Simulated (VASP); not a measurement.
# Which native defect does TiAs form most easily?, part 2 of 8

Wanted: a map of the native defects of TiAs, all in one supercell and at one level. The start is a cell from a database of measured crystal structures.

VASP 6.6.1, plane waves and PAW; the level of theory is named at each step.

Still holding for the runs below: The k-mesh is coarse for a metal.

So far. Step 2 (Relaxing the host crystal): The run ended after 10 ionic steps, 0.372 eV below its first step, once forces and stress met EDIFFG = -0.02. The relaxed cell has a = 3.598, c = 11.961 Å (conventional setting).

The database entry behind the starting cell differs from later determinations by our own check (an axis about 2.0 % long against later determinations), so it need not match the best structure at ambient conditions.

### 3. Relax the host again, on a new basis

Level of this step: PBEsol; plane waves and PAW (As, Ti) (VASP).

The volume changed by more than 5 %, so the plane waves of the start no longer fit; a second relaxation removes that error.

INCAR

```
SYSTEM = TiAs
PREC = Accurate
ENCUT = 350
EDIFF = 1E-06
NELM = 120
ISMEAR = 0
SIGMA = 0.05
LREAL = .FALSE.
ALGO = Normal
GGA = PS
NBANDS = 26
LASPH = .TRUE.
LORBIT = 11
LWAVE = .FALSE.
LCHARG = .FALSE.
KPAR = 8
IBRION = 2
NSW = 30
ISIF = 3
EDIFFG = -0.02
POTIM = 0.4
```

POSCAR

```
TiAs
1.0
    3.5984022530      0.0000000000      0.0000000000
   -1.7992011265      3.1163077641      0.0000000000
    0.0000000000      0.0000000000     11.9612722151
As Ti
4 4
Direct
    0.6666666667      0.3333333333      0.2500000000
    0.3333333333      0.6666666667      0.7500000000
    0.0000000000      0.0000000000      0.5000000000
    0.0000000000      0.0000000000      0.0000000000
    0.6666666667      0.3333333333      0.8826302581
    0.3333333333      0.6666666667      0.3826302581
    0.6666666667      0.3333333333      0.6173697419
    0.3333333333      0.6666666667      0.1173697419
```

KPOINTS

```
Automatic mesh
0
Gamma
6 6 2
0 0 0
```

Potentials, in the order of the species: As and Ti (PBE family, release 64).

The run is started by

```bash
mpirun -np 8 vasp_std
```

Log:

```text
[banner, memory and clock lines left out]
running    8 mpi-ranks, on    1 nodes
 distrk:  each k-point on    1 cores,    8 groups
 distr:  one band on    1 cores,    1 groups

 POSCAR found type information on POSCAR AsTi
 POSCAR found :  2 types and       8 ions
 [... a notice as in an earlier step ...]

 [... a notice as in an earlier step ...]

 LDA part: xc-table for (Slater+PW92), standard interpolation
 POSCAR, INCAR and KPOINTS ok, starting setup
 FFT: planning ... GRIDC
 FFT: planning ... GRID_SOFT
 FFT: planning ... GRID
 WAVECAR not read
 entering main loop
       N       E                     dE             d eps       ncg     rms          rms(c)
DAV:   1     0.174016371511E+03    0.17402E+03   -0.10094E+04   728   0.897E+02
DAV:   2    -0.362103836811E+02   -0.21023E+03   -0.20117E+03   728   0.227E+02
DAV:   3    -0.691684053181E+02   -0.32958E+02   -0.32499E+02  1086   0.848E+01
DAV:   4    -0.701745753392E+02   -0.10062E+01   -0.10014E+01   968   0.155E+01
DAV:   5    -0.701953963728E+02   -0.20821E-01   -0.20801E-01  1008   0.207E+00    0.306E+01
DAV:   6    -0.617981225742E+02    0.83973E+01   -0.61007E+01   978   0.432E+01    0.638E+00
DAV:   7    -0.614803085179E+02    0.31781E+00   -0.49710E+00  1054   0.140E+01    0.621E+00
DAV:   8    -0.613597433267E+02    0.12057E+00   -0.88562E-01   922   0.583E+00    0.103E+00
DAV:   9    -0.613506275020E+02    0.91158E-02   -0.57170E-02  1028   0.158E+00    0.373E-01
DAV:  10    -0.613505264805E+02    0.10102E-03   -0.48306E-03   996   0.314E-01    0.106E-01
DAV:  11    -0.613503817171E+02    0.14476E-03   -0.92000E-04   996   0.158E-01    0.555E-02
DAV:  12    -0.613503883512E+02   -0.66340E-05   -0.33558E-04   980   0.107E-01    0.297E-02
DAV:  13    -0.613503811918E+02    0.71594E-05   -0.85078E-05   986   0.499E-02    0.979E-03
DAV:  14    -0.613503791710E+02    0.20208E-05   -0.65050E-06   944   0.143E-02    0.367E-03
DAV:  15    -0.613503785293E+02    0.64165E-06   -0.37303E-06   696   0.845E-03
   1 F= -.61350379E+02 E0= -.61348536E+02  d E =-.613504E+02
 curvature:   0.00 expect dE= 0.000E+00 dE for cont linesearch  0.000E+00
 trial: gam= 0.00000 g(F)=  0.126E-04 g(S)=  0.339E-05 ort = 0.000E+00 (trialstep = 0.100E+01)
 search vector abs. value=  0.160E-04
 reached required accuracy - stopping structural energy minimisation
```

The job ended after 12 s (8 MPI ranks of Intel Xeon Platinum 8259CL at 2.50GHz (Skylake/Cascade Lake), shared host; peak memory 1.8 GiB).

Parts of OUTCAR (step 3):

```text
  LATTYP: Found a hexagonal cell.
 ALAT       =     3.5984022530
 C/A-ratio  =     3.3240508910

 Found     14 irreducible k-points:

   ENCUT  =  350.0 eV  25.72 Ry    5.07 a.u.   5.49  5.49 18.25*2*pi/ulx,y,z

   NELECT =      36.0000    total number of electrons

 E-fermi :   5.3426

 k-point     2 :       0.1667    0.0000    0.0000
  band No.  band energies     occupation
    ...
     14       3.5992      2.00000
     15       3.9566      2.00000
     16       4.4069      2.00000
     17       4.5413      2.00000
     18       5.1609      2.00000
     19       5.4532      0.00176
     20       5.6978      0.00000
     21       5.7115      0.00000
     22       5.8178      0.00000
     23       6.4706      0.00000
    ...

 k-point     3 :       0.3333   -0.0000    0.0000
  band No.  band energies     occupation
    ...
     14       3.0251      2.00000
     15       3.3653      2.00000
     16       3.9798      2.00000
     17       4.0391      2.00000
     18       4.6610      2.00000
     19       5.6998      0.00000
     20       5.9370      0.00000
     21       6.1180      0.00000
     22       6.1587      0.00000
     23       6.5999      0.00000
    ...

  Total        0.0114388      0.0114388      0.0210182      0.0000000      0.0000000      0.0000000
  in kB        0.1366352      0.1366352      0.2510608      0.0000000      0.0000000      0.0000000
  external PRESSURE =       0.1747771 kB  Pullay stress =       0.0000000 kB

  energy-cutoff  :      350.00
  volume of cell :      134.13
      direct lattice vectors                 reciprocal lattice vectors
     3.598402253  0.000000000  0.000000000     0.277901115  0.160446284  0.000000000
    -1.799201127  3.116307764  0.000000000     0.000000000  0.320892568  0.000000000
     0.000000000  0.000000000 11.961272215     0.000000000  0.000000000  0.083603147

 POSITION                                       TOTAL-FORCE (eV/Angst)
 -----------------------------------------------------------------------------------
      1.79920      1.03877      2.99032        -0.000000      0.000000      0.000000
     -0.00000      2.07754      8.97095         0.000000     -0.000000      0.000000
      0.00000      0.00000      5.98064         0.000000      0.000000      0.000000
      0.00000      0.00000      0.00000         0.000000      0.000000      0.000000
      1.79920      1.03877     10.55738        -0.000000     -0.000000      0.009036
     -0.00000      2.07754      4.57674         0.000000      0.000000      0.009036
      1.79920      1.03877      7.38453         0.000000     -0.000000     -0.009036
     -0.00000      2.07754      1.40389         0.000000      0.000000     -0.009036
 -----------------------------------------------------------------------------------
    total drift:                                0.000000      0.000000      0.000000

  FREE ENERGIE OF THE ION-ELECTRON SYSTEM (eV)
  ---------------------------------------------------
  free  energy   TOTEN  =       -61.3503785293 eV

  energy  without entropy=      -61.3466943771  energy(sigma->0) =      -61.34853645

 total charge
# of ion       s       p       d       tot
------------------------------------------
    1        1.213   1.610   0.045   2.868
    2        1.213   1.610   0.045   2.868
    3        1.216   1.700   0.064   2.979
    4        1.216   1.700   0.064   2.979
    5        0.402   0.615   2.602   3.619
    6        0.402   0.615   2.602   3.619
    7        0.402   0.615   2.602   3.619
    8        0.402   0.615   2.602   3.619
--------------------------------------------------
tot          6.465   9.081  10.624  26.170

[... 6 parts as in an earlier step ...]

[... 6 further parts left out ...]
```

Little changed from the start: no atom moved by 0.005 Å and no cell edge by 0.1 %.

This step gave:

* electronic steps: 15
* free energy (TOTEN): -61.3504 eV
* energy at zero smearing: -61.3485 eV

The start already met the threshold, so nothing moved.

### 4. The supercell without the defect

System of this step: TiAs. Symmetry: P6_3/mmc, No. 194, hexagonal system. The conventional cell has a = 3.598 Å, b = 3.598 Å, c = 11.961 Å, α = 90.00°, β = 90.00°, γ = 120.00°. Nearest to As lie 6 Ti at 2.61 Å. As has 6 Ti at 2.51 Å nearest. Nearest to Ti lie 6 As at 2.51 to 2.61 Å. Farther neighbours are not listed.

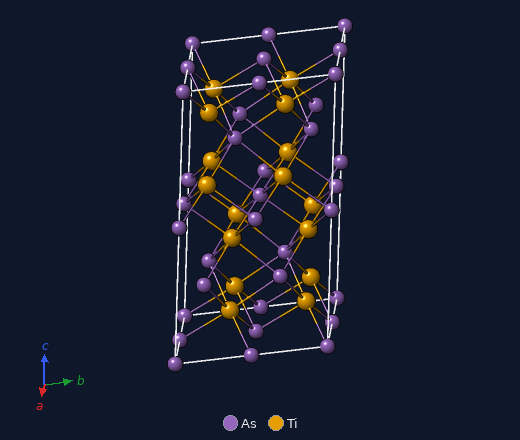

The cell of this step (arsenic purple, titanium orange). Bonds to atoms that aren't drawn are left out. Some periodic images of atoms are drawn too.

The same cell, mesh and cutoff without the defect give the energy to subtract and, in a gapped host, the band edges to count from, so that most errors cancel.

INCAR

```
SYSTEM = TiAs
PREC = Normal
ENCUT = 300
EDIFF = 1E-05
NELM = 120
ISMEAR = 1
SIGMA = 0.2
LREAL = Auto
ALGO = Fast
GGA = PS
NBANDS = 96
LASPH = .TRUE.
LORBIT = 11
LWAVE = .FALSE.
LCHARG = .FALSE.
KPAR = 4
NCORE = 2
```

POSCAR

```
TiAs
1.0
    7.1968045060      0.0000000000      0.0000000000
   -3.5984022530      6.2326155282      0.0000000000
    0.0000000000      0.0000000000     11.9612722151
As Ti
16 16
Direct
    0.3333333334      0.1666666666      0.2500000000
    0.3333333334      0.6666666666      0.2500000000
    0.8333333334      0.1666666666      0.2500000000
    0.8333333334      0.6666666666      0.2500000000
    0.1666666666      0.3333333334      0.7500000000
    0.1666666666      0.8333333333      0.7500000000
    0.6666666666      0.3333333334      0.7500000000
    0.6666666666      0.8333333333      0.7500000000
    0.0000000000      0.0000000000      0.5000000000
    0.0000000000      0.5000000000      0.5000000000
    0.5000000000      0.0000000000      0.5000000000
    0.5000000000      0.5000000000      0.5000000000
    0.0000000000      0.0000000000      0.0000000000
    0.0000000000      0.5000000000      0.0000000000
    0.5000000000      0.0000000000      0.0000000000
    0.5000000000      0.5000000000      0.0000000000
    0.3333333334      0.1666666666      0.8826302581
    0.3333333334      0.6666666666      0.8826302581
    0.8333333334      0.1666666666      0.8826302581
    0.8333333334      0.6666666666      0.8826302581
    0.1666666666      0.3333333334      0.3826302581
    0.1666666666      0.8333333333      0.3826302581
    0.6666666666      0.3333333334      0.3826302581
    0.6666666666      0.8333333333      0.3826302581
    0.3333333334      0.1666666666      0.6173697419
    0.3333333334      0.6666666666      0.6173697419
    0.8333333334      0.1666666666      0.6173697419
    0.8333333334      0.6666666666      0.6173697419
    0.1666666666      0.3333333334      0.1173697419
    0.1666666666      0.8333333333      0.1173697419
    0.6666666666      0.3333333334      0.1173697419
    0.6666666666      0.8333333333      0.1173697419
```

KPOINTS

```
Automatic mesh
0
Gamma
4 4 2
0 0 0
```

The run is started by

```bash
mpirun -np 8 vasp_std
```

Log:

```text
[banner, memory and clock lines left out]
running    8 mpi-ranks, on    1 nodes
 distrk:  each k-point on    2 cores,    4 groups
 distr:  one band on    2 cores,    1 groups

 POSCAR found type information on POSCAR AsTi
 POSCAR found :  2 types and      32 ions
 [... a notice as in an earlier step ...]

 LDA part: xc-table for (Slater+PW92), standard interpolation
 POSCAR, INCAR and KPOINTS ok, starting setup
 FFT: planning ... GRIDC
 FFT: planning ... GRID_SOFT
 FFT: planning ... GRID
 WAVECAR not read
 entering main loop
       N       E                     dE             d eps       ncg     rms          rms(c)
DAV:   1     0.755236734882E+03    0.75524E+03   -0.34426E+04  1536   0.849E+02
DAV:   2    -0.107171569264E+03   -0.86241E+03   -0.82691E+03  1536   0.251E+02
DAV:   3    -0.272176603531E+03   -0.16501E+03   -0.16095E+03  2160   0.103E+02
DAV:   4    -0.280323233139E+03   -0.81466E+01   -0.80652E+01  1992   0.248E+01
DAV:   5    -0.280479040049E+03   -0.15581E+00   -0.15527E+00  1928   0.340E+00    0.611E+01
RMM:   6    -0.241750178522E+03    0.38729E+02   -0.19104E+02  1551   0.452E+01    0.773E+00
RMM:   7    -0.246596623923E+03   -0.48464E+01   -0.57811E+01  1757   0.148E+01    0.115E+01
RMM:   8    -0.246994817884E+03   -0.39819E+00   -0.67209E+00  1916   0.628E+00    0.976E+00
RMM:   9    -0.249474312466E+03   -0.24795E+01   -0.67945E+00  1890   0.601E+00    0.110E+01
RMM:  10    -0.258531204227E+03   -0.90569E+01   -0.20138E+02  2928   0.440E+01    0.280E+01
RMM:  11    -0.246306551705E+03    0.12225E+02   -0.32555E+01  2252   0.170E+01    0.114E+01
RMM:  12    -0.246137502291E+03    0.16905E+00   -0.64002E-01  1777   0.201E+00    0.108E+01
RMM:  13    -0.245698993750E+03    0.43851E+00   -0.91872E-01  1980   0.235E+00    0.746E+00
RMM:  14    -0.245747041984E+03   -0.48048E-01   -0.70604E-02  1908   0.678E-01    0.662E+00
RMM:  15    -0.245517602697E+03    0.22944E+00   -0.36594E-01  2279   0.179E+00    0.414E+00
RMM:  16    -0.245438458239E+03    0.79144E-01   -0.76625E-02  1861   0.842E-01    0.304E+00
RMM:  17    -0.245367942342E+03    0.70516E-01   -0.21561E-01  2201   0.106E+00    0.185E+00
RMM:  18    -0.245346648707E+03    0.21294E-01   -0.41295E-02  1863   0.577E-01    0.121E+00
RMM:  19    -0.245346401234E+03    0.24747E-03   -0.14965E-02  1943   0.198E-01    0.123E+00
RMM:  20    -0.245337957697E+03    0.84435E-02   -0.18996E-02  2061   0.434E-01    0.678E-01
RMM:  21    -0.245334207260E+03    0.37504E-02   -0.16709E-02  2077   0.339E-01    0.221E-01
RMM:  22    -0.245333920437E+03    0.28682E-03   -0.39371E-03  1921   0.136E-01    0.824E-02
RMM:  23    -0.245333949553E+03   -0.29116E-04   -0.77480E-04  1897   0.515E-02    0.533E-02
RMM:  24    -0.245333938970E+03    0.10583E-04   -0.82980E-05  1677   0.196E-02    0.378E-02
RMM:  25    -0.245333911045E+03    0.27924E-04   -0.66618E-05  1668   0.231E-02    0.217E-02
RMM:  26    -0.245333905539E+03    0.55063E-05   -0.74125E-05  1653   0.156E-02
   1 F= -.24533391E+03 E0= -.24532297E+03  d E =-.328038E-01
```

Elapsed: 54 s, on 8 MPI ranks; peak memory 1.7 GiB.

From OUTCAR (step 4):

```text
  LATTYP: Found a hexagonal cell.
 ALAT       =     7.1968045060
 C/A-ratio  =     1.6620254455

 Found      8 irreducible k-points:

   k-points           NKPTS =      8   k-points in BZ     NKDIM =      8   number of bands    NBANDS=     96

   dimension x,y,z NGX =    30 NGY =   30 NGZ =   54
   dimension x,y,z NGXF=    60 NGYF=   60 NGZF=  108

   ENCUT  =  300.0 eV  22.05 Ry    4.70 a.u.  10.16 10.16 16.89*2*pi/ulx,y,z

   NELECT =     144.0000    total number of electrons

 E-fermi :   5.3843

 k-point     1 :       0.0000    0.0000    0.0000
  band No.  band energies     occupation
    ...
     68       4.5672      2.00000
     69       5.0714      2.04945
     70       5.0714      2.04945
     71       5.1752      2.05843
     72       5.1752      2.05843
     73       5.7085     -0.04420
     74       5.7085     -0.04420
     75       5.7085     -0.04420
     76       5.7607     -0.02297
     77       5.7607     -0.02297
    ...

 k-point     2 :       0.2500    0.0000    0.0000
  band No.  band energies     occupation
    ...
     69       4.7805      2.00017
     70       4.8296      2.00063
     71       4.8296      2.00063
     72       5.3185      1.52472
     73       5.3434      1.33839
     74       5.7018     -0.04730
     75       5.7102     -0.04340
     76       5.7549     -0.02495
     77       5.8238     -0.00803
     78       5.9645     -0.00032
    ...

  Total       -0.0219996     -0.0219996      0.2669213     -0.0000000     -0.0000000      0.0000000
  in kB       -0.0656959     -0.0656959      0.7970882     -0.0000000     -0.0000000      0.0000000
  external PRESSURE =       0.2218988 kB  Pullay stress =       0.0000000 kB

  energy-cutoff  :      300.00
  volume of cell :      536.52
      direct lattice vectors                 reciprocal lattice vectors
     7.196804506  0.000000000  0.000000000     0.138950558  0.080223142  0.000000000
    -3.598402253  6.232615528  0.000000000     0.000000000  0.160446284  0.000000000
     0.000000000  0.000000000 11.961272215     0.000000000  0.000000000  0.083603147

 POSITION                                       TOTAL-FORCE (eV/Angst)
 -----------------------------------------------------------------------------------
      1.79920      1.03877      2.99032         0.000000     -0.000000      0.000000
      0.00000      4.15508      2.99032         0.000000     -0.000000      0.000000
      5.39760      1.03877      2.99032         0.000000     -0.000000      0.000000
      3.59840      4.15508      2.99032         0.000000     -0.000000      0.000000
     -0.00000      2.07754      8.97095        -0.000000      0.000000      0.000000
     -1.79920      5.19385      8.97095        -0.000000     -0.000000      0.000000
      3.59840      2.07754      8.97095        -0.000000      0.000000      0.000000
      1.79920      5.19385      8.97095        -0.000000      0.000000      0.000000
      0.00000      0.00000      5.98064         0.000000      0.000000      0.000000
     -1.79920      3.11631      5.98064         0.000000      0.000000      0.000000
      3.59840      0.00000      5.98064         0.000000      0.000000      0.000000
      1.79920      3.11631      5.98064         0.000000      0.000000      0.000000
      0.00000      0.00000      0.00000         0.000000      0.000000      0.000000
     -1.79920      3.11631      0.00000         0.000000      0.000000      0.000000
      3.59840      0.00000      0.00000         0.000000      0.000000      0.000000
      1.79920      3.11631      0.00000         0.000000      0.000000      0.000000
      1.79920      1.03877     10.55738         0.000000      0.000000      0.070822
      0.00000      4.15508     10.55738         0.000000     -0.000000      0.070822
      5.39760      1.03877     10.55738         0.000000     -0.000000      0.070822
      3.59840      4.15508     10.55738         0.000000      0.000000      0.070822
     -0.00000      2.07754      4.57674         0.000000     -0.000000      0.070822
     -1.79920      5.19385      4.57674        -0.000000      0.000000      0.070822
      3.59840      2.07754      4.57674         0.000000      0.000000      0.070822
      1.79920      5.19385      4.57674         0.000000      0.000000      0.070822
      1.79920      1.03877      7.38453         0.000000     -0.000000     -0.070822
      0.00000      4.15508      7.38453         0.000000      0.000000     -0.070822
      5.39760      1.03877      7.38453         0.000000     -0.000000     -0.070822
      3.59840      4.15508      7.38453         0.000000     -0.000000     -0.070822
     -0.00000      2.07754      1.40389        -0.000000      0.000000     -0.070822
     -1.79920      5.19385      1.40389         0.000000      0.000000     -0.070822
      3.59840      2.07754      1.40389        -0.000000      0.000000     -0.070822
      1.79920      5.19385      1.40389         0.000000      0.000000     -0.070822
 -----------------------------------------------------------------------------------
    total drift:                               -0.000000      0.000000      0.000000

  FREE ENERGIE OF THE ION-ELECTRON SYSTEM (eV)
  ---------------------------------------------------
  free  energy   TOTEN  =      -245.3339055390 eV

  energy  without entropy=     -245.3011016993  energy(sigma->0) =     -245.32297093

 total charge
# of ion       s       p       d       tot
------------------------------------------
    1        1.213   1.610   0.045   2.868
    2        1.213   1.610   0.045   2.868
    3        1.213   1.610   0.045   2.868
    4        1.213   1.610   0.045   2.868
    5        1.213   1.610   0.045   2.868
    6        1.213   1.610   0.045   2.868
    7        1.213   1.610   0.045   2.868
    8        1.213   1.610   0.045   2.868
    9        1.216   1.698   0.064   2.979
   10        1.216   1.698   0.064   2.979
   11        1.216   1.698   0.064   2.979
   12        1.216   1.698   0.064   2.979
   13        1.216   1.698   0.064   2.979
   14        1.216   1.698   0.064   2.979
   15        1.216   1.698   0.064   2.979
   16        1.216   1.698   0.064   2.979
   17        0.401   0.615   2.604   3.621
   18        0.401   0.615   2.604   3.621
   19        0.401   0.615   2.604   3.621
   20        0.401   0.615   2.604   3.621
   21        0.401   0.615   2.604   3.621
   22        0.401   0.615   2.604   3.621
   23        0.401   0.615   2.604   3.621
   24        0.401   0.615   2.604   3.621
   25        0.401   0.615   2.604   3.621
   26        0.401   0.615   2.604   3.621
   27        0.401   0.615   2.604   3.621
   28        0.401   0.615   2.604   3.621
   29        0.401   0.615   2.604   3.621
   30        0.401   0.615   2.604   3.621
   31        0.401   0.615   2.604   3.621
   32        0.401   0.615   2.604   3.621
--------------------------------------------------
tot         25.857  36.298  42.542 104.697

[... 2 parts as in an earlier step ...]

[... 7 further parts left out ...]
```

Numbers from this step:

```yaml
electronic_steps: 26
electrons: 144
free_energy_toten: -245.3339 eV
energy_at_zero_smearing: -245.3230 eV
fermi_energy: 5.384 eV
```

[end of part 2 of 8]

[Lines on the potential files, build, host, timing and source positions are cut from VASP's logs without a mark.]

[Logs are printed without paths, hosts, clocks, repeated set-up lines and the standing remarks that a program may print on its own settings, such as how far it seeks lower states.]

[Hosts, paths, dates, database ids (printed as entryN), source tags and the programs' standing remarks are cut or masked in the printed files.]

[Runs that stopped without an error message from VASP are left out.]

[In band tables of VASP the shares of atoms and orbitals are scaled to a sum of 1 inside the atoms' spheres.]
